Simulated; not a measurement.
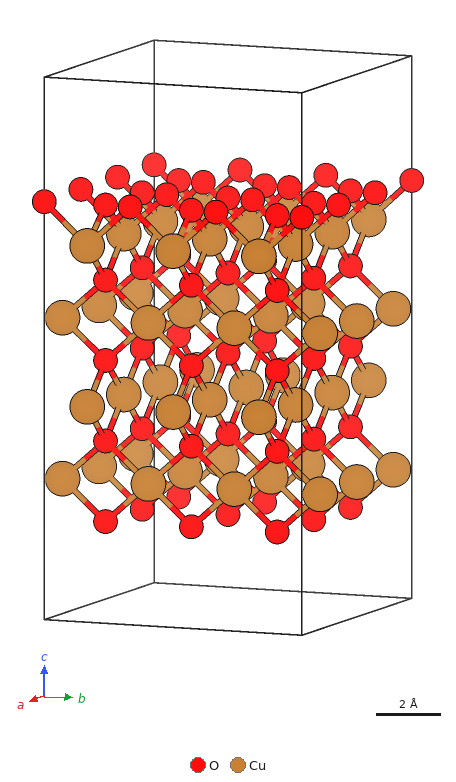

*The input geometry (ball-and-stick view of the 3 × 3 repeat of the cell, with the vacuum cut short, seen slightly off an axis). An atom can appear more than once, as a periodic image.*

# Run report: Cu$_{2}$O$_{3}$, geometry relaxation (part 1 of 2)

Cu$_{2}$O$_{3}$ (slab, 10 atoms in the cell), computed with DFT PBE, scalar-relativistic, plane waves, PAW, no spin polarisation.

The structure derives from a Materials Project entry. The input holds or restrains some coordinates. Forces given for the steps count only the free coordinates. It belongs to a series of runs on one base structure; here: O put at a hollow O-O site.

**Input file**
```yaml
crystal:
  lattice:
    - [2.948703264, 0.0, 0.0]
    - [-0.0081921837, 2.9486918841, 0.0]
    - [0.0, 0.0, 29.3025242337]
  atoms:
    - { symbol: O, position: [0.5, 0.5, 0.2900773985] }
    - { symbol: Cu, position: [0.5, 0.0, 0.3340263607] }
    - { symbol: O, position: [0.5, 0.5, 0.3779753229] }
    - { symbol: Cu, position: [0.0, 0.5, 0.421924285] }
    - { symbol: O, position: [0.5, 0.5, 0.4657970641] }
    - { symbol: Cu, position: [0.5, 0.0, 0.5095556247] }
    - { symbol: O, position: [0.5, 0.5, 0.5534306582] }
    - { symbol: Cu, position: [0.0, 0.5, 0.5973775927] }
    - { symbol: O, position: [0.5, 0.5, 0.635243686] }
    - { symbol: O, position: [0.0, 1.0, 0.6427515716] }
basis:
  ecutwfc: 420
kpoints:
  mp_grid: { grid: [10, 10, 1] }
hamiltonian:
  xc: pbe
scf:
  occupations: { method: gaussian, width: 0.1 }
output:
  forces: true
  eigenvalues: true
  write_density: true
  write_potential: true
  elf: true
  volumetric_format: npy
relax:
  adjacent_minimum: "off"
  f_tol: 0.03
  max_steps: 70
  constraints: [{ sites: [0, 1, 2, 3] }]
efield:
  axis: 3
  dipole_correction: true
  ramp_width: 0.04
```

Command:
```bash
dft run input.yaml --threads 2 --pin off --max-ram 5120MiB --backend cpu --events-out ev --progress --plain --runs-dir out
```

**What the program printed**
```
Engine: dft, aarch64-unknown-linux-gnu
Pseudopotentials: kind: paw
Pseudopotential: O, paw, valence charge 6, recommended cutoff 420 eV (normal), O.paw
Pseudopotential: Cu, paw, valence charge 19, recommended cutoff 420 eV (normal), Cu.paw
Functional definition: PBE
  parameter kappa = 0.804
  parameter beta = 0.06672455060314922
  exchange = pbe_x(kappa = kappa, mu = beta*pi^2/3)
  correlation = pbe_c(beta = beta)
Crystal: 10 atoms, lattice volume = 254.780 Å³
Basis set: ecut = 420 eV, 4845 PW (Γ), exchange–correlation on 40×40×400 points (8 copies of the dense FFT grid, shifted against one another)
Bands: 68, of which v1, the nominal top of the filled ones, is band 56 counted from 1 (55 counted from 0)
Symmetry: 2 space group operations
Space group: P2 (ITA 3), of the structure as read, at distance tolerance 6.3e-5 Å
k-points: 52 of 100
Non-local potential: O, projectors of the file, l = 0: 2, l = 1: 2, l = 2: 1
Non-local potential: Cu, projectors of the file, l = 0: 3, l = 1: 2, l = 2: 3, l = 3: 1
PAW form: soft (Blöchl's): semilocal exchange-correlation on the pseudo side does not see the compensation charge
PAW one-centre angular grid: O, 110 points (default); XC on 64 Gauss nodes
PAW one-centre angular grid: Cu, 590 points (default); XC on 64 Gauss nodes
Initial density: superposition of atomic densities (neutral atoms: chi_scale 0, normalization atom), corrected by the library's trained network
Initial wavefunctions: pseudopotential atomic-orbital guess
Functional: x = pbe(κ = 0.804, μ = 0.2195149727645171), c = pbe(β = 0.06672455060314922)
SCF iter   1: F=—  HF=-29890.712406 eV  |F-HF|=—  |Δ(HF+E_count)|=         —  Δρ=1.32e-2  dr2=1.27e0  ethr=1.77e-3  p=0.007 e·Å  D=4.65e-3 V/Å  ΔV_dip=-0.14 eV  dr2_dipole=2.79e-2  V_vac-E_F(+/−)=8.41/8.55 eV  ⟨swp⟩=8.2  Hψ=15978  notcnv=0  defer=105
efield: sawtooth ramp at fractional position 0.9464 (placed from the atoms, in the widest stretch of the axis that holds none; the zero of the levels goes with the place), width 0.0400; the density the first Hamiltonian is built on has a dipole p = 0.007 e·Å; the dipole correction subtracts the counter field D = 4.65e-3 V/Å, which shifts the + side's vacuum level by -0.14 eV against the − side's; the planar-averaged density in the ramp window peaks in size at 9.4e-6 e/Å³
preconditioner: auto → LDOS  [metal: Δε(μ)=0.013 eV  Ē_g=10.748 eV  σ=0.100 eV  W_gap=0.08  n_scr=58 (ndim 8)  ℏωp=20.8 eV  f_vac=0.576  D(μ)=6.96/eV (n_scr^D=40)  β→1.0]
SCF iter   2: F=—  HF=-29890.667484 eV  |F-HF|=—  |Δ(HF+E_count)|=   4.49e-2  Δρ=5.93e-3  dr2=3.32e-1  ethr=1.13e-3  p=0.016 e·Å  D=1.16e-2 V/Å  ΔV_dip=-0.34 eV  dr2_dipole=1.51e-1  V_vac-E_F(+/−)=8.11/8.45 eV  ⟨swp⟩=2.0  Hψ=4365  notcnv=0  defer=217
SCF iter   3: F=—  HF=-29890.668193 eV  |F-HF|=—  |Δ(HF+E_count)|=   7.08e-4  Δρ=2.89e-3  dr2=4.16e-2  ethr=2.97e-4  p=0.021 e·Å  D=1.48e-2 V/Å  ΔV_dip=-0.44 eV  dr2_dipole=2.05e-3  V_vac-E_F(+/−)=8.04/8.48 eV  ⟨swp⟩=1.7  Hψ=3391  notcnv=0  defer=219
SCF iter   4: F=—  HF=-29890.669319 eV  |F-HF|=—  |Δ(HF+E_count)|=   1.13e-3  Δρ=1.03e-3  dr2=4.30e-3  ethr=3.72e-5  p=0.021 e·Å  D=1.51e-2 V/Å  ΔV_dip=-0.44 eV  dr2_dipole=6.07e-6  V_vac-E_F(+/−)=8.02/8.46 eV  ⟨swp⟩=1.1  Hψ=3345  notcnv=0  defer=219
SCF iter   5: F=—  HF=-29890.668861 eV  |F-HF|=—  |Δ(HF+E_count)|=   4.58e-4  Δρ=4.39e-4  dr2=7.79e-4  ethr=3.84e-6  p=0.022 e·Å  D=1.56e-2 V/Å  ΔV_dip=-0.46 eV  dr2_dipole=6.96e-6  V_vac-E_F(+/−)=8.00/8.46 eV  ⟨swp⟩=1.7  Hψ=4087  notcnv=0  defer=219
SCF iter   6: F=—  HF=-29890.668932 eV  |F-HF|=—  |Δ(HF+E_count)|=   7.14e-5  Δρ=1.91e-4  dr2=3.07e-4  ethr=6.96e-7  p=0.022 e·Å  D=1.58e-2 V/Å  ΔV_dip=-0.46 eV  dr2_dipole=1.18e-4  V_vac-E_F(+/−)=7.99/8.46 eV  ⟨swp⟩=1.9  Hψ=3852  notcnv=0  defer=219
SCF iter   7: F=—  HF=-29890.668940 eV  |F-HF|=—  |Δ(HF+E_count)|=   8.06e-6  Δρ=9.38e-5  dr2=6.93e-5  ethr=2.74e-7  p=0.022 e·Å  D=1.58e-2 V/Å  ΔV_dip=-0.46 eV  dr2_dipole=2.43e-5  V_vac-E_F(+/−)=7.99/8.46 eV  ⟨swp⟩=1.2  Hψ=3427  notcnv=0  defer=219
SCF iter   8: F=-29890.668945 eV  HF=-29890.668945 eV  |F-HF|=4.58e-7  |Δ(HF+E_count)|=   4.80e-6  Δρ=3.13e-5  dr2=2.08e-6  ethr=2.01e-8  p=0.022 e·Å  D=1.58e-2 V/Å  ΔV_dip=-0.46 eV  dr2_dipole=4.63e-9  V_vac-E_F(+/−)=7.99/8.46 eV  ⟨swp⟩=23.6  Hψ=38969  notcnv=0
SCF 1 converged in 8 iterations: F = -29890.668945 eV  dr2 = 2.08e-6
  greatest PAW one-centre occupation: 1.000 electrons in one spin orbital (limit 2), on the Cu atom at site 3 (counted from 0), in its partial waves of l = 0
relax step   1: F+E_penalty+E_count = -29890.66894466 eV  Δ(F+E_penalty+E_count) = +0.000e0 eV  max|allowed force component| = 1.990e0 eV/Å  Δτ_max = 0.0000 Å  (8 SCF iters, dr2 threshold 2.25e-5 eV, accepted)
Initial density: handed on by an earlier stage of this run
Initial wavefunctions: those handed on with the density
iter 1 solved again at ethr=2.06e-4 eV; its pass at ethr=3.10e-3 eV (dr2=2.30e-1 eV) is discarded
SCF iter   1: F=—  HF=-29890.787508 eV  |F-HF|=—  |Δ(HF+E_count)|=         —  Δρ=7.96e-3  dr2=2.23e-1  ethr=2.06e-4  p=0.022 e·Å  D=1.58e-2 V/Å  ΔV_dip=-0.46 eV  dr2_dipole=5.99e-2  V_vac-E_F(+/−)=7.98/8.45 eV  ⟨swp⟩=1.0  Hψ=9502  notcnv=0  defer=209
efield: sawtooth ramp at fractional position 0.9464 (handed on by an earlier solve), width 0.0400; the density the first Hamiltonian is built on has a dipole p = 0.022 e·Å; the dipole correction subtracts the counter field D = 1.58e-2 V/Å, which shifts the + side's vacuum level by -0.46 eV against the − side's; the planar-averaged density in the ramp window peaks in size at 8.5e-6 e/Å³
preconditioner: auto → LDOS  [metal: Δε(μ)=0.013 eV  Ē_g=10.686 eV  σ=0.100 eV  W_gap=0.08  n_scr=58 (ndim 8)  ℏωp=20.8 eV  f_vac=0.575  D(μ)=6.89/eV (n_scr^D=40)  β→1.0]
SCF iter   2: F=—  HF=-29890.775845 eV  |F-HF|=—  |Δ(HF+E_count)|=   1.17e-2  Δρ=2.38e-3  dr2=3.13e-2  ethr=2.00e-4  p=0.021 e·Å  D=1.46e-2 V/Å  ΔV_dip=-0.43 eV  dr2_dipole=9.71e-3  V_vac-E_F(+/−)=8.03/8.46 eV  ⟨swp⟩=1.9  Hψ=3659  notcnv=0  defer=209
SCF iter   3: F=—  HF=-29890.775803 eV  |F-HF|=—  |Δ(HF+E_count)|=   4.20e-5  Δρ=2.05e-3  dr2=1.03e-2  ethr=2.79e-5  p=0.022 e·Å  D=1.56e-2 V/Å  ΔV_dip=-0.46 eV  dr2_dipole=4.09e-4  V_vac-E_F(+/−)=8.00/8.46 eV  ⟨swp⟩=1.9  Hψ=4416  notcnv=0  defer=209
SCF iter   4: F=—  HF=-29890.775562 eV  |F-HF|=—  |Δ(HF+E_count)|=   2.41e-4  Δρ=1.28e-3  dr2=4.52e-3  ethr=9.19e-6  p=0.021 e·Å  D=1.52e-2 V/Å  ΔV_dip=-0.45 eV  dr2_dipole=3.22e-4  V_vac-E_F(+/−)=8.01/8.46 eV  ⟨swp⟩=2.0  Hψ=4445  notcnv=0  defer=209
SCF iter   5: F=—  HF=-29890.775750 eV  |F-HF|=—  |Δ(HF+E_count)|=   1.88e-4  Δρ=2.20e-4  dr2=1.94e-4  ethr=4.04e-6  p=0.022 e·Å  D=1.54e-2 V/Å  ΔV_dip=-0.45 eV  dr2_dipole=6.11e-5  V_vac-E_F(+/−)=8.00/8.46 eV  ⟨swp⟩=2.0  Hψ=4116  notcnv=0  defer=209
SCF iter   6: F=—  HF=-29890.775867 eV  |F-HF|=—  |Δ(HF+E_count)|=   1.17e-4  Δρ=1.73e-4  dr2=9.79e-5  ethr=1.73e-7  p=0.022 e·Å  D=1.56e-2 V/Å  ΔV_dip=-0.46 eV  dr2_dipole=1.82e-5  V_vac-E_F(+/−)=8.00/8.46 eV  ⟨swp⟩=2.0  Hψ=5000  notcnv=0  defer=210
SCF iter   7: F=-29890.775884 eV  HF=-29890.775883 eV  |F-HF|=3.10e-7  |Δ(HF+E_count)|=   1.62e-5  Δρ=2.92e-5  dr2=1.96e-6  ethr=8.74e-8  p=0.022 e·Å  D=1.56e-2 V/Å  ΔV_dip=-0.46 eV  dr2_dipole=1.70e-10  V_vac-E_F(+/−)=8.00/8.46 eV  ⟨swp⟩=22.0  Hψ=38568  notcnv=0
SCF 2 converged in 7 iterations: F = -29890.775884 eV  dr2 = 1.96e-6
relax step   2: F+E_penalty+E_count = -29890.77588363 eV  Δ(F+E_penalty+E_count) = -1.069e-1 eV  max|allowed force component| = 1.378e0 eV/Å  Δτ_max = 0.0773 Å  (7 SCF iters, dr2 threshold 1.00e-4 eV, accepted)
iter 1 solved again at ethr=5.31e-4 eV; its pass at ethr=3.10e-3 eV (dr2=5.95e-1 eV) is discarded
SCF iter   1: F=—  HF=-29890.925850 eV  |F-HF|=—  |Δ(HF+E_count)|=         —  Δρ=1.57e-2  dr2=5.71e-1  ethr=5.31e-4  p=0.022 e·Å  D=1.56e-2 V/Å  ΔV_dip=-0.46 eV  dr2_dipole=8.54e-2  V_vac-E_F(+/−)=7.99/8.44 eV  ⟨swp⟩=1.0  Hψ=10733  notcnv=0  defer=202
efield: sawtooth ramp at fractional position 0.9464 (handed on by an earlier solve), width 0.0400; the density the first Hamiltonian is built on has a dipole p = 0.022 e·Å; the dipole correction subtracts the counter field D = 1.56e-2 V/Å, which shifts the + side's vacuum level by -0.46 eV against the − side's; the planar-averaged density in the ramp window peaks in size at 6.9e-6 e/Å³
preconditioner: auto → LDOS  [metal: Δε(μ)=0.012 eV  Ē_g=10.635 eV  σ=0.100 eV  W_gap=0.07  n_scr=58 (ndim 8)  ℏωp=20.8 eV  f_vac=0.572  D(μ)=7.61/eV (n_scr^D=56)  β→1.0]
SCF iter   2: F=—  HF=-29890.886515 eV  |F-HF|=—  |Δ(HF+E_count)|=   3.93e-2  Δρ=5.19e-3  dr2=8.88e-2  ethr=5.10e-4  p=0.017 e·Å  D=1.24e-2 V/Å  ΔV_dip=-0.36 eV  dr2_dipole=9.25e-3  V_vac-E_F(+/−)=8.10/8.46 eV  ⟨swp⟩=2.0  Hψ=3703  notcnv=0  defer=202
SCF iter   3: F=—  HF=-29890.889827 eV  |F-HF|=—  |Δ(HF+E_count)|=   3.31e-3  Δρ=6.17e-3  dr2=1.02e-1  ethr=7.93e-5  p=0.020 e·Å  D=1.45e-2 V/Å  ΔV_dip=-0.42 eV  dr2_dipole=9.50e-3  V_vac-E_F(+/−)=8.04/8.46 eV  ⟨swp⟩=2.0  Hψ=4878  notcnv=0  defer=202
SCF iter   4: F=—  HF=-29890.884767 eV  |F-HF|=—  |Δ(HF+E_count)|=   5.06e-3  Δρ=1.73e-3  dr2=1.72e-2  ethr=7.93e-5  p=0.020 e·Å  D=1.39e-2 V/Å  ΔV_dip=-0.41 eV  dr2_dipole=5.14e-3  V_vac-E_F(+/−)=8.05/8.45 eV  ⟨swp⟩=1.3  Hψ=3390  notcnv=0  defer=202
SCF iter   5: F=—  HF=-29890.887421 eV  |F-HF|=—  |Δ(HF+E_count)|=   2.65e-3  Δρ=7.13e-4  dr2=3.73e-3  ethr=1.54e-5  p=0.020 e·Å  D=1.43e-2 V/Å  ΔV_dip=-0.42 eV  dr2_dipole=1.50e-3  V_vac-E_F(+/−)=8.04/8.46 eV  ⟨swp⟩=1.4  Hψ=3629  notcnv=0  defer=204
SCF iter   6: F=—  HF=-29890.887417 eV  |F-HF|=—  |Δ(HF+E_count)|=   3.81e-6  Δρ=3.40e-4  dr2=3.43e-4  ethr=3.33e-6  p=0.020 e·Å  D=1.44e-2 V/Å  ΔV_dip=-0.42 eV  dr2_dipole=1.07e-6  V_vac-E_F(+/−)=8.04/8.46 eV  ⟨swp⟩=1.8  Hψ=4309  notcnv=0  defer=204
SCF iter   7: F=-29890.887389 eV  HF=-29890.887395 eV  |F-HF|=6.21e-6  |Δ(HF+E_count)|=   2.24e-5  Δρ=8.88e-5  dr2=1.98e-5  ethr=8.93e-8  p=0.020 e·Å  D=1.45e-2 V/Å  ΔV_dip=-0.42 eV  dr2_dipole=6.07e-7  V_vac-E_F(+/−)=8.03/8.46 eV  ⟨swp⟩=22.2  Hψ=39136  notcnv=0
SCF 3 converged in 7 iterations: F = -29890.887389 eV  dr2 = 1.98e-5
  Residual-converged pass: ⟨swp⟩=1.0  Hψ=3744  notcnv=0  max |occ|·‖R‖ = 7.1e-9 eV (tolerance 1.0e-8 eV)  dr2=1.98e-5  dr2_onsite=3.39e-6  max |Δocc| = 9.5e-11
relax step   3: F+E_penalty+E_count = -29890.88738866 eV  Δ(F+E_penalty+E_count) = -1.115e-1 eV  max|allowed force component| = 1.914e-1 eV/Å  Δτ_max = 0.1371 Å  (7 SCF iters, dr2 threshold 1.00e-4 eV, accepted)
SCF iter   1: F=—  HF=-29890.896195 eV  |F-HF|=—  |Δ(HF+E_count)|=         —  Δρ=5.32e-3  dr2=1.07e-1  ethr=1.14e-3  p=0.020 e·Å  D=1.45e-2 V/Å  ΔV_dip=-0.42 eV  dr2_dipole=2.70e-2  V_vac-E_F(+/−)=8.03/8.45 eV  ⟨swp⟩=3.0  Hψ=5459  notcnv=0  defer=200
efield: sawtooth ramp at fractional position 0.9464 (handed on by an earlier solve), width 0.0400; the density the first Hamiltonian is built on has a dipole p = 0.020 e·Å; the dipole correction subtracts the counter field D = 1.45e-2 V/Å, which shifts the + side's vacuum level by -0.42 eV against the − side's; the planar-averaged density in the ramp window peaks in size at 1.0e-5 e/Å³
preconditioner: auto → LDOS  [metal: Δε(μ)=0.019 eV  Ē_g=10.593 eV  σ=0.100 eV  W_gap=0.11  n_scr=58 (ndim 8)  ℏωp=20.8 eV  f_vac=0.571  D(μ)=7.61/eV (n_scr^D=56)  β→1.0]
SCF iter   2: F=—  HF=-29890.891473 eV  |F-HF|=—  |Δ(HF+E_count)|=   4.72e-3  Δρ=1.79e-3  dr2=1.51e-2  ethr=9.51e-5  p=0.020 e·Å  D=1.39e-2 V/Å  ΔV_dip=-0.41 eV  dr2_dipole=4.29e-3  V_vac-E_F(+/−)=8.06/8.46 eV  ⟨swp⟩=1.7  Hψ=4175  notcnv=0  defer=205
SCF iter   3: F=—  HF=-29890.891160 eV  |F-HF|=—  |Δ(HF+E_count)|=   3.13e-4  Δρ=7.82e-4  dr2=2.14e-3  ethr=1.35e-5  p=0.020 e·Å  D=1.40e-2 V/Å  ΔV_dip=-0.41 eV  dr2_dipole=1.01e-7  V_vac-E_F(+/−)=8.05/8.46 eV  ⟨swp⟩=2.0  Hψ=4146  notcnv=0  defer=205
SCF iter   4: F=—  HF=-29890.890959 eV  |F-HF|=—  |Δ(HF+E_count)|=   2.02e-4  Δρ=9.31e-4  dr2=2.38e-3  ethr=1.91e-6  p=0.020 e·Å  D=1.41e-2 V/Å  ΔV_dip=-0.41 eV  dr2_dipole=3.76e-4  V_vac-E_F(+/−)=8.05/8.46 eV  ⟨swp⟩=2.0  Hψ=4985  notcnv=0  defer=205
SCF iter   5: F=—  HF=-29890.890827 eV  |F-HF|=—  |Δ(HF+E_count)|=   1.31e-4  Δρ=1.83e-4  dr2=3.97e-4  ethr=1.91e-6  p=0.020 e·Å  D=1.41e-2 V/Å  ΔV_dip=-0.41 eV  dr2_dipole=1.75e-4  V_vac-E_F(+/−)=8.04/8.46 eV  ⟨swp⟩=2.0  Hψ=3988  notcnv=0  defer=205
SCF iter   6: F=—  HF=-29890.890893 eV  |F-HF|=—  |Δ(HF+E_count)|=   6.60e-5  Δρ=6.44e-5  dr2=2.29e-5  ethr=3.54e-7  p=0.020 e·Å  D=1.42e-2 V/Å  ΔV_dip=-0.42 eV  dr2_dipole=8.83e-6  V_vac-E_F(+/−)=8.04/8.46 eV  ⟨swp⟩=1.3  Hψ=3385  notcnv=0  defer=205
SCF iter   7: F=—  HF=-29890.890910 eV  |F-HF|=—  |Δ(HF+E_count)|=   1.69e-5  Δρ=7.27e-5  dr2=3.14e-5  ethr=2.05e-8  p=0.020 e·Å  D=1.42e-2 V/Å  ΔV_dip=-0.42 eV  dr2_dipole=8.95e-6  V_vac-E_F(+/−)=8.04/8.46 eV  ⟨swp⟩=2.0  Hψ=4889  notcnv=0  defer=205
SCF iter   8: F=—  HF=-29890.890911 eV  |F-HF|=—  |Δ(HF+E_count)|=   1.10e-6  Δρ=3.46e-5  dr2=6.68e-6  ethr=2.05e-8  p=0.020 e·Å  D=1.42e-2 V/Å  ΔV_dip=-0.42 eV  dr2_dipole=2.23e-6  V_vac-E_F(+/−)=8.04/8.46 eV  ⟨swp⟩=1.0  Hψ=3329  notcnv=0  defer=205
SCF iter   9: F=-29890.890911 eV  HF=-29890.890911 eV  |F-HF|=5.36e-8  |Δ(HF+E_count)|=   1.59e-7  Δρ=6.10e-6  dr2=1.20e-7  ethr=2.04e-9  p=0.020 e·Å  D=1.42e-2 V/Å  ΔV_dip=-0.42 eV  dr2_dipole=3.84e-8  V_vac-E_F(+/−)=8.04/8.46 eV  ⟨swp⟩=21.1  Hψ=30212  notcnv=0
SCF 4 converged in 9 iterations: F = -29890.890911 eV  dr2 = 1.20e-7
relax step   4: F+E_penalty+E_count = -29890.89091147 eV  Δ(F+E_penalty+E_count) = -3.523e-3 eV  max|allowed force component| = 8.902e-2 eV/Å  Δτ_max = 0.0497 Å  (9 SCF iters, dr2 threshold 2.29e-6 eV, accepted)
SCF iter   1: F=—  HF=-29890.892175 eV  |F-HF|=—  |Δ(HF+E_count)|=         —  Δρ=9.95e-4  dr2=3.01e-3  ethr=4.90e-5  p=0.020 e·Å  D=1.42e-2 V/Å  ΔV_dip=-0.42 eV  dr2_dipole=4.07e-4  V_vac-E_F(+/−)=8.04/8.46 eV  ⟨swp⟩=2.2  Hψ=6267  notcnv=0  defer=200
efield: sawtooth ramp at fractional position 0.9464 (handed on by an earlier solve), width 0.0400; the density the first Hamiltonian is built on has a dipole p = 0.020 e·Å; the dipole correction subtracts the counter field D = 1.42e-2 V/Å, which shifts the + side's vacuum level by -0.42 eV against the − side's; the planar-averaged density in the ramp window peaks in size at 1.0e-5 e/Å³
preconditioner: auto → LDOS  [metal: Δε(μ)=0.019 eV  Ē_g=10.597 eV  σ=0.100 eV  W_gap=0.10  n_scr=58 (ndim 8)  ℏωp=20.8 eV  f_vac=0.571  D(μ)=7.46/eV (n_scr^D=56)  β→1.0]
SCF iter   2: F=—  HF=-29890.891928 eV  |F-HF|=—  |Δ(HF+E_count)|=   2.47e-4  Δρ=3.09e-4  dr2=3.36e-4  ethr=2.68e-6  p=0.020 e·Å  D=1.43e-2 V/Å  ΔV_dip=-0.42 eV  dr2_dipole=6.07e-5  V_vac-E_F(+/−)=8.04/8.46 eV  ⟨swp⟩=2.0  Hψ=6394  notcnv=0  defer=201
SCF iter   3: F=—  HF=-29890.891912 eV  |F-HF|=—  |Δ(HF+E_count)|=   1.60e-5  Δρ=2.55e-4  dr2=2.36e-4  ethr=3.00e-7  p=0.020 e·Å  D=1.43e-2 V/Å  ΔV_dip=-0.42 eV  dr2_dipole=5.50e-5  V_vac-E_F(+/−)=8.04/8.46 eV  ⟨swp⟩=2.2  Hψ=5768  notcnv=0  defer=201
SCF iter   4: F=—  HF=-29890.891906 eV  |F-HF|=—  |Δ(HF+E_count)|=   5.44e-6  Δρ=8.60e-5  dr2=3.71e-5  ethr=2.10e-7  p=0.020 e·Å  D=1.43e-2 V/Å  ΔV_dip=-0.42 eV  dr2_dipole=4.40e-6  V_vac-E_F(+/−)=8.04/8.46 eV  ⟨swp⟩=1.9  Hψ=3811  notcnv=0  defer=201
SCF iter   5: F=—  HF=-29890.891382 eV  |F-HF|=—  |Δ(HF+E_count)|=   5.24e-4  Δρ=6.23e-5  dr2=1.38e-5  ethr=3.31e-8  p=0.020 e·Å  D=1.43e-2 V/Å  ΔV_dip=-0.42 eV  dr2_dipole=2.00e-6  V_vac-E_F(+/−)=8.04/8.46 eV  ⟨swp⟩=2.0  Hψ=4995  notcnv=0  defer=201
SCF iter   6: F=—  HF=-29890.891386 eV  |F-HF|=—  |Δ(HF+E_count)|=   4.01e-6  Δρ=1.92e-5  dr2=8.55e-7  ethr=1.23e-8  p=0.020 e·Å  D=1.43e-2 V/Å  ΔV_dip=-0.42 eV  dr2_dipole=9.04e-9  V_vac-E_F(+/−)=8.04/8.46 eV  ⟨swp⟩=1.2  Hψ=3385  notcnv=0  defer=201
SCF iter   7: F=—  HF=-29890.891388 eV  |F-HF|=—  |Δ(HF+E_count)|=   1.92e-6  Δρ=2.23e-5  dr2=2.30e-6  ethr=7.63e-10  p=0.020 e·Å  D=1.43e-2 V/Å  ΔV_dip=-0.42 eV  dr2_dipole=6.77e-7  V_vac-E_F(+/−)=8.04/8.46 eV  ⟨swp⟩=2.0  Hψ=6199  notcnv=0  defer=201
SCF iter   8: F=-29890.891388 eV  HF=-29890.891388 eV  |F-HF|=1.99e-8  |Δ(HF+E_count)|=   1.38e-7  Δρ=5.52e-6  dr2=5.40e-8  ethr=8.93e-11  p=0.020 e·Å  D=1.43e-2 V/Å  ΔV_dip=-0.42 eV  dr2_dipole=2.99e-10  V_vac-E_F(+/−)=8.04/8.46 eV  ⟨swp⟩=16.6  Hψ=28547  notcnv=0
SCF 5 converged in 8 iterations: F = -29890.891388 eV  dr2 = 5.40e-8
relax step   5: F+E_penalty+E_count = -29890.89138824 eV  Δ(F+E_penalty+E_count) = -4.768e-4 eV  max|allowed force component| = 3.409e-3 eV/Å  Δτ_max = 0.0086 Å  (8 SCF iters, accepted)
```

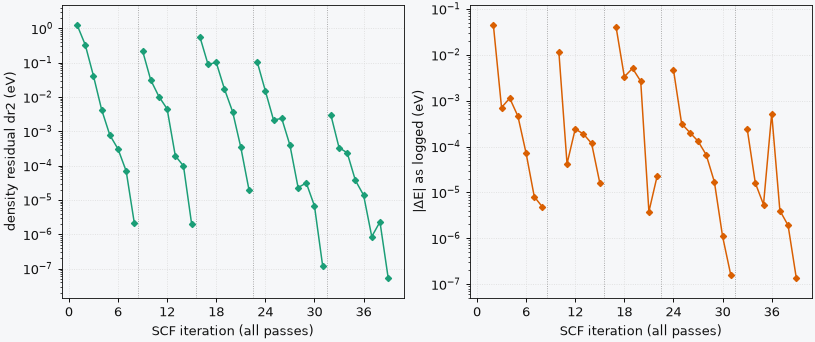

*Convergence of the self-consistent field: density residual dr2 and size of the energy change against the SCF iteration. The dotted lines part the SCF passes of the relaxation: geometry steps, rejected trials and re-solves on a re-selected basis.*

The 5 passes take 7 to 9 iterations each, 39 in all.

The PBE relaxation behind this (10 atoms in its input) needed 5.2 min of wall time on 2 threads of Arm Neoverse V1, with a peak memory of 0.92 GiB. The host was shared, so the time is rough. The program was a development build.
